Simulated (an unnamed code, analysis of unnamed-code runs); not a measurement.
## Where V_K puts its levels in the gap of KPF6 (R-3)

Wanted: the transition levels of a vacancy in KPF6 (R-3), from a cell of 64 host atoms with 1 K taken out.

Program: the unnamed code. Level of theory: place-levels on PBEsol runs: charge-transition levels and formation energies with image-charge correction and potential alignment at the atomic sites; PAW set soft_1. Results are calculated unless marked as measured.

## 1. The starting structure

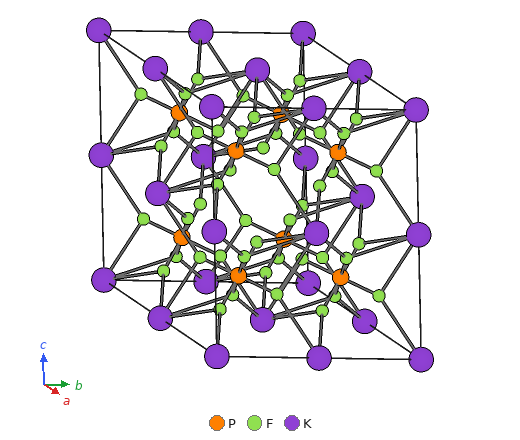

The cell as given, slightly off an axis (phosphorus orange, fluorine green, potassium purple). Some periodic images of atoms are drawn too.

The cell holds 63 atoms: 8 P, 48 F and 7 K. Its edges and angles: a = 9.659 Å, b = 9.659 Å, c = 9.659 Å, α = 98.2°, β = 98.2°, γ = 98.2°. It derives from KPF6 (space group R-3). Nearest the centre at fractional (0.250, 0.250, 0.250): F4 at 2.90 Å, F6 at 2.90 Å, F5 at 2.90 Å, F2 at 2.90 Å, F7 at 2.90 Å, F3 at 2.90 Å, F11 at 2.91 Å, F18 at 2.91 Å.

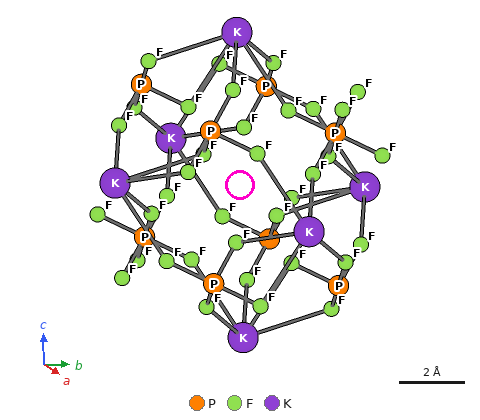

The atoms within 5 Å of the centre. A ring marks the centre wherever it is empty.

The host's dielectric constants go in as inputs: (1.89, 1.89, 1.92) for the electrons alone, (7.50, 7.50, 5.15) with the ions, from a response run on this crystal (DFPT, PBEsol) at that run's own cell.

The cell's shortest repeat is 9.7 Å.

## 2. What was run first

A transition level is the Fermi level at which two charge states cost the same, so each charge needs its own total energy, at its own relaxed structure.

Each atom starts 0.05 Å or so off its site in a random direction: a symmetric start keeps its symmetry, and would miss off-centre moves and Jahn–Teller distortions. Forces are taken at the zone centre alone. The cell holds 1 electron more than the neutral one, with a uniform background that keeps it neutral on the whole.

The sampling was tested on the host first: at the k-points planned (1x1x1 Gamma-centred) its energy lies 0.001 eV an atom from the dense-mesh value, under the bound of 0.02 eV set for this test; that bounds the host's error, not the defect's.

One state's input; the others differ in charge, spin, start and seed, and in occupations where the table says so.

qm1.relax_smeared/input.yaml

```yaml
crystal:
  lattice:
    - [7.29980808, 4.21454616, 4.71586217]
    - [-7.29980808, 4.21454616, 4.71586217]
    - [0.0, -8.42909232, 4.71586217]
  atoms:
    - { symbol: P, position: [0.0, 0.0, 0.0] }
    - { symbol: F, position: [0.12443207, 0.46241874, 0.11366522] }
    - { symbol: F, position: [0.11366522, 0.12443207, 0.46241874] }
    - { symbol: F, position: [0.03758126, 0.38633478, 0.37556793] }
    - { symbol: F, position: [0.38633478, 0.37556793, 0.03758126] }
    - { symbol: F, position: [0.37556793, 0.03758126, 0.38633478] }
    - { symbol: F, position: [0.46241874, 0.11366522, 0.12443207] }
[... 2 atom lines left out ...]
    - { symbol: F, position: [0.12443207, 0.46241874, 0.61366522] }
    - { symbol: F, position: [0.11366522, 0.12443207, 0.96241874] }
[... 1 atom line left out ...]
    - { symbol: F, position: [0.38633478, 0.37556793, 0.53758126] }
    - { symbol: F, position: [0.37556793, 0.03758126, 0.88633478] }
[... 3 atom lines left out ...]
    - { symbol: F, position: [0.12443207, 0.96241874, 0.11366522] }
[... 1 atom line left out ...]
    - { symbol: F, position: [0.03758126, 0.88633478, 0.37556793] }
[... 1 atom line left out ...]
    - { symbol: F, position: [0.37556793, 0.53758126, 0.38633478] }
    - { symbol: F, position: [0.46241874, 0.61366522, 0.12443207] }
[... 11 atom lines left out ...]
    - { symbol: F, position: [0.61366522, 0.12443207, 0.46241874] }
    - { symbol: F, position: [0.53758126, 0.38633478, 0.37556793] }
    - { symbol: F, position: [0.88633478, 0.37556793, 0.03758126] }
[... 1 atom line left out ...]
    - { symbol: F, position: [0.96241874, 0.11366522, 0.12443207] }
[... 17 atom lines left out ...]
    - { symbol: P, position: [0.5, 0.5, 0.5] }
[... 5 atom lines left out ...]
    - { symbol: F, position: [0.96241874, 0.61366522, 0.62443207] }
  host:
    repeats: [2, 2, 2]
    atoms:
      - { symbol: K, position: [0.5, 0.5, 0.5] }
      - { symbol: P, position: [0.0, 0.0, 0.0] }
      # ... 6 more atoms of the perfect host
total_charge: -1
basis:
  ecutwfc: 420
  xc_grid: 2
hamiltonian:
  xc: pbesol
  pseudopotentials: { kind: paw, paw: { folder: soft_1 }, xc_functional: pbe }
kpoints:
  mp_grid: { grid: [1, 1, 1] }
scf:
  occupations: { method: fermi_dirac, width: 0.01 }
  max_iter: 80
output:
  forces: true
  charged_corrections:
    epsilon: [1.89, 1.89, 1.92]
    static_epsilon: [7.5, 7.5, 5.15]
    defect_position: [0.25, 0.25, 0.25]
relax:
  f_tol: 0.01
  max_steps: 80
  random_displacement: { amplitude: 0.05, seed: 7718 }
checkpoint:
  write: "../qm1.relax_smeared.run"
  compress: false
  write_wavefunctions: true
  write_every: 100000
```

Command:

```sh
dft run input.yaml --threads 4 --pin off --max-ram 7536MiB --backend cpu --events-out ev --progress --plain --runs-dir out
```

The run of this state that the levels use, under PBEsol:

qm1.point/input.yaml

```yaml
crystal:
  checkpoint: "../qm1.relax_smeared.run"
  host: checkpoint
total_charge: -1
basis:
  ecutwfc: 420
  xc_grid: 2
hamiltonian:
  xc: pbesol
  pseudopotentials: { kind: paw, paw: { folder: soft_1 }, xc_functional: pbe }
kpoints:
  mp_grid: { grid: [1, 1, 1] }
scf:
  occupations: { method: fermi_dirac, width: 0.01 }
  max_iter: 80
output:
  forces: true
  eigenvalues: true
  charged_corrections:
    epsilon: [1.89, 1.89, 1.92]
    static_epsilon: [7.5, 7.5, 5.15]
    defect_position: [0.25, 0.25, 0.25]
  eigenstates: { localisation: true }
  populations: true
  band_densities: [{ bands: [v1, v1] }, { bands: [c1, c1] }]
  write_density: true
  write_potential: true
  volumetric_format: npy
  elf: true
checkpoint:
  read: "../qm1.relax_smeared.run"
  write: "../qm1.point.run"
  compress: false
  write_wavefunctions: false
  write_every: 100000
```

Relaxations under PBEsol at the zone centre alone; times on 4 threads of Arm Neoverse V1, shared host:

```csv
charge,moment (μB),occupations,outcome,steps,largest displacement against the far atoms (Å),time
−1,0,fermi-dirac,converged,9,0.11,51 s
0,1,fermi-dirac,converged,9,0.13,2.3 min
```

Single points under PBEsol at the zone centre alone; times on 4 threads of Arm Neoverse V1, shared host:

```csv
charge,moment (μB),occupations,outcome,time
−1,0,fermi-dirac,converged,5.9 s
0,1,fermi-dirac,converged,16 s
```

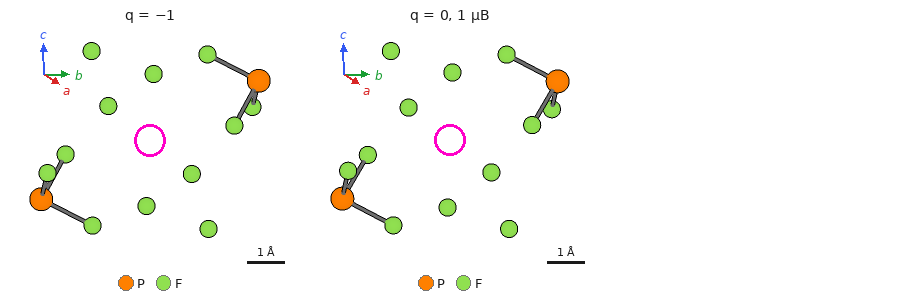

The structures near the centre after relaxation with PBEsol, by charge. A ring marks the centre wherever it is empty. Bonds to atoms that aren't drawn are left out.

Distances (Å) from the ideal centre to the nearest atoms after relaxation with PBEsol:

```csv
charge,moment (μB),1.,2.,3.,4.,5.,6.
−1,0,F 2.95,F 2.95,F 2.95,F 2.96,F 2.96,F 2.96
0,1,F 2.95,F 2.96,F 2.96,F 2.96,F 2.96,F 2.96
```

## 3. Placing the levels, PBEsol

A charged cell interacts with its images and the background, and its potential has another zero than the host's. place-levels removes the first by a point-charge model, screened by the static dielectric constant since the ions have relaxed around the charge, and the second by comparing potentials at atoms far from the defect.

The host is a run of the defect-free crystal in the same cutoffs, grids and k-points, so that basis and sampling errors cancel in part in the differences. The host is run in a cell of 8 atoms on a matching mesh. Its band edges are searched through the zone by a band path, so the gap is smaller than, or equal to, that on the mesh. Chemical potentials are energies per atom of K (bcc), run with the same functional and cutoff.

levels.point.yaml

```yaml
host:
  run: host.point.run
states: [qm1.point.run, q0_M1.point.run]
geometry_from:
  qm1.point.run: qm1.relax_smeared.run
  q0_M1.point.run: q0_M1.relax_smeared.run
  host.point.run: host.relax.run
chemical_potentials:
  K:
    energy: -1516.030681
    dataset: <sha256 of the dataset>
epsilon: [1.89, 1.89, 1.92]
static_epsilon: [7.5, 7.5, 5.15]
vertical:
  - { from: qm1.point.run, to: qm1.point_neutral.run }
```

Command:

```sh
dft place-levels levels.point.yaml -- --threads 4 --pin off --max-ram 7536MiB
```

Numbers of over 12 decimals in the logs are rounded to 6 here.

Log:

```text
[... repeated set-up lines and file paths are left out, and long positions are rounded to six places ...]
(0/-1) 0.332 eV above the valence edge, 6.914 eV under the conduction edge
formation energy of charge 0: +7.283 eV with the Fermi level at the valence edge
formation energy of charge -1: +7.615 eV with the Fermi level at the valence edge
vertical -1 to 0: no energy, since no alignment is typed
  the change from vertical[0].from (qm1.point.run) to vertical[0].to (qm1.point_neutral.run): by its potential at epsilon [1.89, 1.89, 1.92] it stands at 0.750 0.750 0.759, with an rms radius of about 7.8 Å (4.5 4.5 4.5 Å across the planes of the cell's [...]
  edges by pbesol, gap 7.246 eV; the host is sampled to repeats of 9.66 Å
  the defect's cells are sampled to repeats of 9.66 Å, like sampling
  charge 0: +0.000 eV for its dipole among its images, +0.000 omitted
  charge -1: -54993.5318 eV with its correction of +0.685 eV, at epsilon [7.5, 7.5, 5.15], aligned at sites: -0.3618 eV, mean over 25 atomic sites at or beyond 4.83 Å from the defect at [0.2500, 0.2500, 0.2500], with +0.000000 for the charge's moments and [...]
  of states[1] (q0_M1.point.run): its only k-point is the zone centre, where a defect's energies can be off by tenths of an eV or more: see "From the zone centre to a mesh" in the quickstart; stability_check_not_made
  of states[0] (qm1.point.run): it parts from the run at its places by a charge that spreads by about 4.5 Å along one vector (1.6 Å or more is wide), by its potential at epsilon [1.89, 1.89, 1.92], taken for that of held ions (one typed too small widens it), [...]
  of vertical[0].from (qm1.point.run): its only k-point is the zone centre, where a defect's energies can be off by tenths of an eV or more: see "From the zone centre to a mesh" in the quickstart; [...]
  of vertical[0].to (qm1.point_neutral.run): its only k-point is the zone centre, where a defect's energies can be off by tenths of an eV or more: see "From the zone centre to a mesh" in the quickstart
```

Run time: 0.21 s. Hardware: 4 threads of Arm Neoverse V1, shared host.

Levels between the charges placed, in eV above the valence top:

```csv
,gap (eV),(0/−1)
PBEsol,7.25,0.33
```

Corrections by state:

```csv
charge,moment (μB),image terms and alignment (eV),band filling (eV),ε used,"over the lowest of its charge, as the program ranks them, band filling apart (eV)"
0,1.0,0.000,-,-,0.000
−1,0.0,0.685,-,"principal values (5.15, 7.50, 7.50)",0.000
```

The charged structures listed were also run neutral, and place-levels reads from each pair, by the potential or the spins, how wide the charge is by which they differ; that can be the carrier of either run.

```csv
charge,rms radius (Å),spread where it is widest against the cell (Å),wide from (Å),reading
−1,7.8,4.53,1.63,wide
```

The neutral runs of these pairs need not share the spin of the lowest neutral state, and very wide values only mean spread over the cell.

From the program's caveats on the states, each cut to its opening words:

- charge 0 (1 μB), −1: its only k-point is the zone centre, where a defect's energies can be off by tenths of an eV or more
- charge 0 (1 μB): flagged: stability check not made
- charge −1: it parts from the run at its places by a charge that spreads by about 4.5 Å along one vector (1.6 Å or more is wide), by its potential at epsilon [1.89, 1.89, [...]
- charge −1: its alignment with the host at atomic sites is doubtful: the mean over the far sites moves by -0.0682 eV from their farther parts to their nearer, more than [...]

Chemical potentials of the elements' reference phases, run alike. Formation energies (elemental references), with the Fermi level at the valence top and at the conduction bottom (gap 7.25 eV):

```csv
charge,at valence top (eV),at conduction bottom (eV),correction included (eV)
0,7.28,7.28,0.00
−1,7.61,0.37,0.69
```

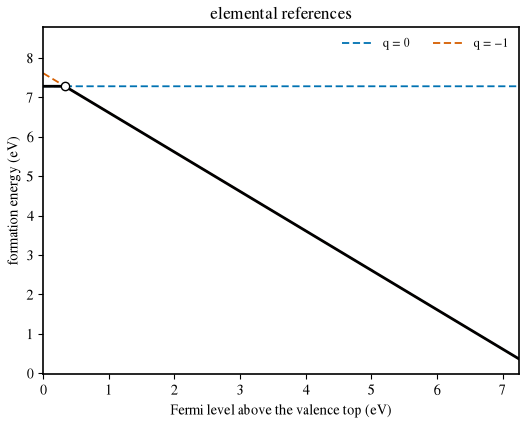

Formation energy against Fermi level; the thick line follows the lowest charge state and circles mark the transition levels.

## 4. Outcome

```json
{
 "gap of the host": "7.25 eV (PBEsol)",
 "level (0/minus 1)": "0.33 eV above the valence top",
 "lowest of the charges placed, just above the valence top (0.02 eV)": "0",
 "lowest of the charges placed, just below the conduction bottom (0.02 eV)": "−1",
 "lowest formation energy at mid-gap of the charges run, elemental references": "3.99 eV"
}
```

In words: Of the charges placed (−1 and 0), the lowest changes at 0.33 eV (0/−1) above the valence top, in a gap of 7.25 eV. (0/−1) lies nearer to a band edge than the share of the finite-size correction in it (0.69 eV), and that correction holds for a localised charge alone. Charges above 0 and below −1 were not placed, so these runs say nothing of levels that involve them. States placed: 0 at 1 μB; −1 at 0 μB. Other spin states or structures, where not listed, weren't placed. The program doubts the alignment of potentials for at least one state, a sign that the cell is small. Keep in mind: sampling at the zone centre alone can move energies of charged and open-shell states by tenths of an eV or more in cells of this size; PBEsol makes the gap too small and tends to spread out bound carriers; where a gas molecule sets a chemical potential or the host's formation energy, its binding is uncorrected.

[Logs are printed without paths, hosts, clocks, repeated set-up lines and the standing remarks that a program may print on its own settings, such as how far it seeks lower states.]

[Hosts, paths, dates, database ids (printed as entryN), source tags and the programs' standing remarks are cut or masked in the printed files.]

[Where a table of states has a column of steps, it counts the stored structures, which are thinned; the runs took as many ionic steps or more.]

[A defect's name tells the site on which it was built; relaxed atoms can leave that site.]

[For some hosts the program warned that the k-mesh of the response run may be too coarse for force constants and the static dielectric constant; such warnings are not shown here.]
